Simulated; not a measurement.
# Cl_O in HfO₂: formation energy and charge states

Cl on an O site (Cl_O) in HfO₂ (P2₁/c), in a supercell of 96 atoms. The energies are HSE06 results of an electronic-structure code, at geometries from r²SCAN. Formation energies are given with chemical potentials of the pure elements. For O that is the O-rich limit. Other conditions shift all charge states alike, by an amount that depends on the compounds of Cl too. The solid line is the lowest formation energy, dotted lines continue each charge state, and the slope is the charge.

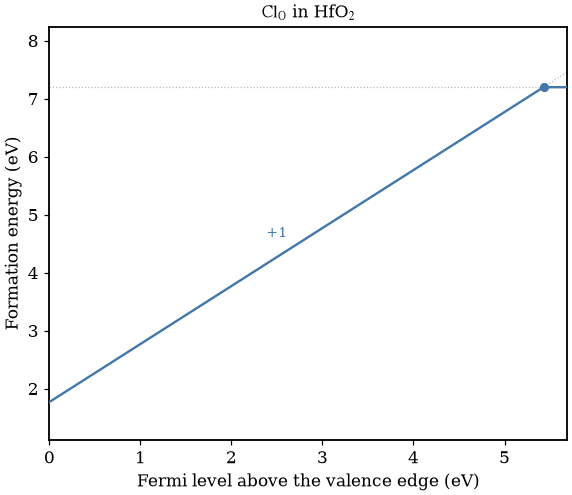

As the Fermi level rises through the gap, the lowest state goes +1 → 0. The transition level is ε(+1/0) = 5.43 eV above the valence edge.

Charge states from +1 to 0 were run. Charged states carry corrections for the periodic images and the potential's zero, of up to 0.21 eV. The gap is 5.69 eV in HSE06. The chemical potential of Cl is that of the pure element; where a compound with the host's elements holds it more firmly, the true limit is lower, which raises all these energies alike and leaves the levels alone.

Values given without a source come from calculations.

Measured cost of this study's runs, whether or not they are used above, on shared hosts:

| run | level | formula | atoms | charge | k-mesh | cutoff | hardware | wall time |
| --- | --- | --- | --- | --- | --- | --- | --- | --- |
| SCF and fields at the nuclei | HSE06, spin-polarised | Hf32ClO63 | 96 | 0 | 1×1×1 | 420 eV | 1 × NVIDIA GB200 with 32 threads of Arm Neoverse V2 | 26 s |
| SCF | HSE06 | Hf32ClO63 | 96 | +1 | 1×1×1 | 420 eV | 1 × NVIDIA GB200 with 32 threads of Arm Neoverse V2 | 9.9 s |
| SCF and bands | HSE06 | HfO2 | 12 | 0 | 2×2×2 | 420 eV | 1 × NVIDIA GB200 with 32 threads of Arm Neoverse V2 | 2 min |
| place-levels (post-processing) | HSE06 | Hf32ClO63 | 96 | 0 | – | – | 32 threads of Arm Neoverse V2 | 0.13 s |

Each time is that of one step. Some steps read the files of earlier runs, which need not all be listed here.
